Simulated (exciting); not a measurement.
# Pt (Fm-3m) in exciting: further runs

The runs below take Pt through single point, with PBE.

Program: exciting sodium. These are calculated values, not measurements. Logs are shortened: lines on timing, memory, paths and dates and some standing lists are left out, and cuts for length are marked.

**1. The structure**

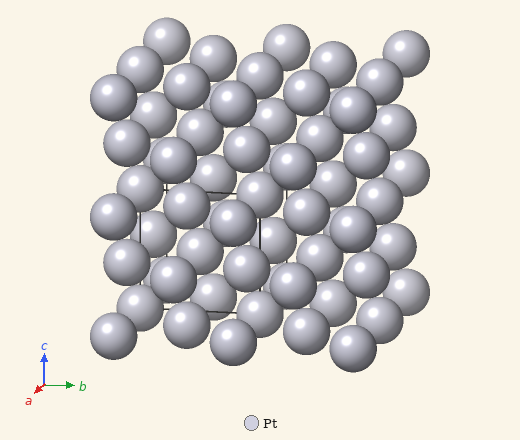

The structure, seen slightly off an axis (platinum light grey).

**2. Single point, PBE**

input.xml

```xml
<input>
  <title>Pt</title>
  <structure speciespath="./" tshift="false">
    <crystal scale="1">
      <basevect>0.000000000000 3.705563957779 3.705563957779</basevect>
      <basevect>3.705563957779 0.000000000000 3.705563957779</basevect>
      <basevect>3.705563957779 3.705563957779 0.000000000000</basevect>
    </crystal>
    <species speciesfile="Pt.xml" rmt="2.3">
      <atom coord="0.000000000000 0.000000000000 0.000000000000"/>
    </species>
  </structure>
  <groundstate do="fromscratch" ngridk="12 12 12" rgkmax="9" gmaxvr="14" lmaxapw="10" lmaxmat="10" lmaxvr="8" xctype="GGA_PBE" stype="Gaussian" swidth="0.00073499" nempty="12" ValenceRelativity="iora*" epsengy="1e-05" epspot="1e-05" maxscl="60" tforce="true" outputlevel="low"/>
</input>
```

Potentials or basis: all-electron LAPW+lo, shipped species files, valence relativity iora*.

Started as:

```sh
$ OMP_NUM_THREADS=1 exciting_smp
```

INFO.OUT:

```text
================================================================================
EXCITING SODIUM started
[... 10 lines left out ...]

 Lattice vectors (cartesian) :
      0.0000000000      3.7055639578      3.7055639578
      3.7055639578      0.0000000000      3.7055639578
      3.7055639578      3.7055639578      0.0000000000

 Reciprocal lattice vectors (cartesian) :
     -0.8478041910      0.8478041910      0.8478041910
      0.8478041910     -0.8478041910      0.8478041910
      0.8478041910      0.8478041910     -0.8478041910

 Unit cell volume                           :     101.7637110958
 Brillouin zone volume                      :       2.4375114741

 Species :    1 (Pt)
     parameters loaded from                 :    Pt.xml
     name                                   :    platinum

     atomic positions (lattice) :
[... 7 lines left out ...]
 Number of crystal symmetries               :      48

 k-point grid                               :      12   12   12
 Total number of k-points                   :      72
 k-point set is reduced with crystal symmetries

 R^MT_min * |G+k|_max (rgkmax)              :       9.00000000

 G-vector grid sizes                        :      24    24    24
 Total number of G-vectors                  :    4693

 Total nuclear charge                       :     -78.00000000
 Total electronic charge                    :      78.00000000

 Number of empty states                     :      12
 Total number of valence states             :      28

 Exchange-correlation type                  :      20
     Perdew-Burke-Ernzerhof, Phys. Rev. Lett. 77, 3865 (1996)
     Generalised gradient approximation (GGA)

 Smearing scheme                            :    Gaussian
 Smearing width                             :       0.00073499

++++++++++++++++++++++++++++++++++++++++++++++++++++++++++++++++++++++++++++++++
+ Ending initialization                                                        +
++++++++++++++++++++++++++++++++++++++++++++++++++++++++++++++++++++++++++++++++

********************************************************************************
* Groundstate module started                                                   *
********************************************************************************
 Output level for this task is set to low

++++++++++++++++++++++++++++++++++++++++++++++++++++++++++++++++++++++++++++++++
[... 5 lines left out ...]
+ SCF iteration number :    1                                                  +
++++++++++++++++++++++++++++++++++++++++++++++++++++++++++++++++++++++++++++++++
 Total energy                               :    -18428.98195315
 _______________________________________________________________
 Fermi energy                               :         0.54598922
 DOS at Fermi energy (states/Ha/cell)       :       134.60600645
 Electron charge: Core leakage              :         0.00223448

++++++++++++++++++++++++++++++++++++++++++++++++++++++++++++++++++++++++++++++++
+ SCF iteration number :    2                                                  +
++++++++++++++++++++++++++++++++++++++++++++++++++++++++++++++++++++++++++++++++
 Total energy                               :    -18440.62730349
 _______________________________________________________________
 Fermi energy                               :         0.52102688
 DOS at Fermi energy (states/Ha/cell)       :       152.59145160
 Electron charge: Core leakage              :         0.00214480
[... 230 lines left out ...]
++++++++++++++++++++++++++++++++++++++++++++++++++++++++++++++++++++++++++++++++
+ SCF iteration number :   19                                                  +
++++++++++++++++++++++++++++++++++++++++++++++++++++++++++++++++++++++++++++++++
 Total energy                               :    -18446.71784621
 _______________________________________________________________
 Fermi energy                               :         0.48886045
 DOS at Fermi energy (states/Ha/cell)       :       156.50771174
 Electron charge: Core leakage              :         0.00208295

 RMS change in effective potential (target) :  0.537657E-07  ( 0.100000E-04)
 Absolute change in total energy   (target) :  0.552253E-05  ( 0.100000E-04)
 Charge distance                   (target) :  0.435488E-08  ( 0.100000E-04)
 Abs. change in max-nonIBS-force   (target) :   0.00000      ( 0.500000E-04)

++++++++++++++++++++++++++++++++++++++++++++++++++++++++++++++++++++++++++++++++
| Convergency criteria checked for the last 2 iterations                       +
| Convergence targets achieved. Performing final SCF iteration                 +
++++++++++++++++++++++++++++++++++++++++++++++++++++++++++++++++++++++++++++++++
 Total energy                               :    -18446.71784870
 _______________________________________________________________
 Fermi energy                               :         0.48886045
 DOS at Fermi energy (states/Ha/cell)       :       156.50772248
 Electron charge: Core leakage              :         0.00208295

++++++++++++++++++++++++++++++++++++++++++++++++++++++++++++++++++++++++++++++++
+ Self-consistent loop stopped                                                 +
++++++++++++++++++++++++++++++++++++++++++++++++++++++++++++++++++++++++++++++++
 STATE.OUT is written

--------------------------------------------------------------------------------
- Writing atomic positions and forces                                          -
--------------------------------------------------------------------------------

 Atomic positions (lattice) :
 atom     1  Pt  :     0.00000000    0.00000000    0.00000000

 Total atomic forces including IBS (cartesian) :
 atom     1  Pt  :     0.00000000    0.00000000    0.00000000

 Atomic force components including IBS (cartesian) :
 atom     1  Pt  :     0.00000000    0.00000000    0.00000000   HF force
                 :     0.00000000    0.00000000    0.00000000   core correction
                 :     0.00000000    0.00000000    0.00000000   IBS correction

********************************************************************************
[... 7 lines left out ...]
| EXCITING SODIUM stopped                                                      =
================================================================================
```

LINENGY.OUT:

```text
Species :    1 (Pt), atom :    1
 APW functions :
  l =  0, order =  1 :   0.4575000000
  l =  1, order =  1 :    1.152500000
  l =  2, order =  1 :   0.2475000000
  l =  3, order =  1 :    1.000000000
  l =  4, order =  1 :   0.1500000000
  l =  4, order =  2 :   0.1500000000
[... 10 lines left out ...]
  l = 10, order =  1 :   0.1500000000
  l = 10, order =  2 :   0.1500000000
 local-orbital functions :
  l.o. =  1, l =  0, order =  1 :   0.4575000000
  l.o. =  1, l =  0, order =  2 :   0.4575000000
  l.o. =  2, l =  1, order =  1 :    1.152500000
  l.o. =  2, l =  1, order =  2 :    1.152500000
  l.o. =  3, l =  2, order =  1 :   0.2475000000
  l.o. =  3, l =  2, order =  2 :   0.2475000000
  l.o. =  4, l =  3, order =  1 :    1.000000000
  l.o. =  4, l =  3, order =  2 :    1.000000000
  l.o. =  5, l =  1, order =  1 :    1.152500000
  l.o. =  5, l =  1, order =  2 :    1.152500000
  l.o. =  5, l =  1, order =  3 :   -1.446250000
  l.o. =  6, l =  3, order =  1 :    1.000000000
  l.o. =  6, l =  3, order =  2 :    1.000000000
  l.o. =  6, l =  3, order =  3 :   -1.973100000
```

WARNINGS.OUT:

```text
Inversion symmetry is present. Consider using input%groundstate%solver%type = "inversionsymmetry"
```

Run time: 37 s. Hardware: 1 thread of Intel Xeon Platinum 8488C (Sapphire Rapids), shared host; peak memory 0.1 GiB.

Results:

- Free energy: -501960.7655 eV
- Band gap on the k mesh: none (metal or under the smearing width)

Caveat: the log's total energy holds no entropy term; the free energy is that total less TS from the occupations.

**3. Single point, PBE**

input.xml

```xml
<input>
  <title>Pt</title>
  <structure speciespath="./" tshift="false">
    <crystal scale="1">
      <basevect>0.000000000000 3.705563957779 3.705563957779</basevect>
      <basevect>3.705563957779 0.000000000000 3.705563957779</basevect>
      <basevect>3.705563957779 3.705563957779 0.000000000000</basevect>
    </crystal>
    <species speciesfile="Pt.xml" rmt="2.3">
      <atom coord="0.000000000000 0.000000000000 0.000000000000"/>
    </species>
  </structure>
  <groundstate do="fromscratch" ngridk="12 12 12" rgkmax="9" gmaxvr="14" lmaxapw="10" lmaxmat="10" lmaxvr="8" xctype="GGA_PBE" stype="Gaussian" swidth="0.00077174" nempty="12" ValenceRelativity="iora*" epsengy="1e-05" epspot="1e-05" maxscl="60" tforce="true" outputlevel="normal"/>
  <properties>
    <chargedensityplot>
      <plot3d>
        <box grid="14 14 14">
          <origin coord="0 0 0"/>
          <point coord="1 0 0"/>
          <point coord="0 1 0"/>
          <point coord="0 0 1"/>
        </box>
      </plot3d>
    </chargedensityplot>
    <elfplot>
      <plot3d>
        <box grid="14 14 14">
          <origin coord="0 0 0"/>
          <point coord="1 0 0"/>
          <point coord="0 1 0"/>
          <point coord="0 0 1"/>
        </box>
      </plot3d>
    </elfplot>
    <exccplot>
      <plot3d>
        <box grid="14 14 14">
          <origin coord="0 0 0"/>
          <point coord="1 0 0"/>
          <point coord="0 1 0"/>
          <point coord="0 0 1"/>
        </box>
      </plot3d>
    </exccplot>
  </properties>
</input>
```

Potentials or basis: all-electron LAPW+lo, shipped species files, valence relativity iora*.

Started as:

```sh
$ OMP_NUM_THREADS=1 exciting_smp
```

INFO.OUT:

```text
================================================================================
EXCITING SODIUM started
[... 10 lines left out ...]

 Lattice vectors (cartesian) :
      0.0000000000      3.7055639578      3.7055639578
      3.7055639578      0.0000000000      3.7055639578
      3.7055639578      3.7055639578      0.0000000000

 Reciprocal lattice vectors (cartesian) :
     -0.8478041910      0.8478041910      0.8478041910
      0.8478041910     -0.8478041910      0.8478041910
      0.8478041910      0.8478041910     -0.8478041910

 Unit cell volume                           :     101.7637110958
 Brillouin zone volume                      :       2.4375114741

 Species :    1 (Pt)
[... 587 lines left out ...]
     valence                                :        30.00000000
     interstitial                           :         2.22901322
     charge in muffin-tin spheres :
                  atom     1    Pt          :        75.77098678
     total charge in muffin-tins            :        75.77098678
     total charge                           :        78.00000000

++++++++++++++++++++++++++++++++++++++++++++++++++++++++++++++++++++++++++++++++
+ Self-consistent loop stopped                                                 +
++++++++++++++++++++++++++++++++++++++++++++++++++++++++++++++++++++++++++++++++
 STATE.OUT is written

--------------------------------------------------------------------------------
- Writing atomic positions and forces                                          -
--------------------------------------------------------------------------------

 Atomic positions (lattice) :
 atom     1  Pt  :     0.00000000    0.00000000    0.00000000

 Total atomic forces including IBS (cartesian) :
 atom     1  Pt  :     0.00000000    0.00000000    0.00000000

 Atomic force components including IBS (cartesian) :
 atom     1  Pt  :     0.00000000    0.00000000    0.00000000   HF force
                 :     0.00000000    0.00000000    0.00000000   core correction
                 :     0.00000000    0.00000000    0.00000000   IBS correction

********************************************************************************
[... 7 lines left out ...]
| EXCITING SODIUM stopped                                                      =
================================================================================
```

Run time: 49 s. Hardware: 1 thread of Intel Xeon Platinum 8488C (Sapphire Rapids), shared host; peak memory 0.1 GiB.

Results:

```
Free energy                                       : -501960.7652 eV
Band gap on the k mesh                            : none (metal or under the smearing width)
All electrons inside the program's atomic spheres : Pt 75.77 (radii Pt 2.3 bohr)
```

Axes a, b and c in the maps are those of the conventional cell.

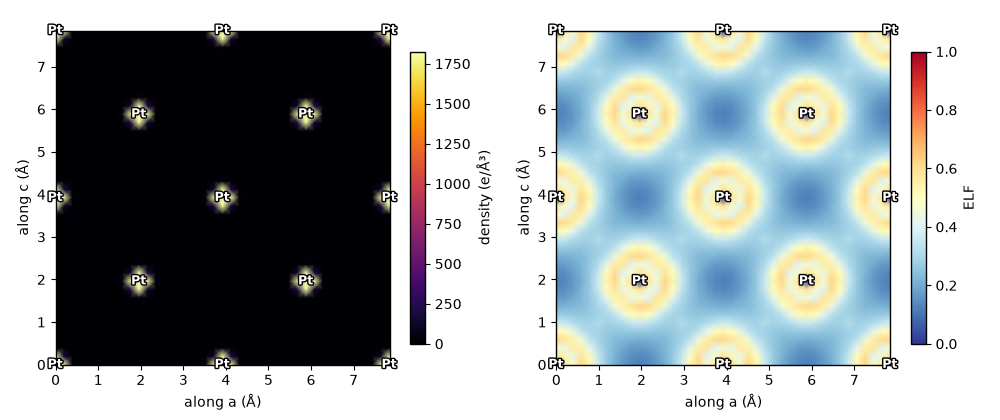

Density (left) and ELF (right) in the ac plane at y = 0.000 (fractional), which holds Pt. Only atoms in the plane are labelled; the density scale stops at 1825.93 e/Å³.

Caveat: the log's total energy holds no entropy term; the free energy is that total less TS from the occupations.

(Part 1 of 2 ends here.)
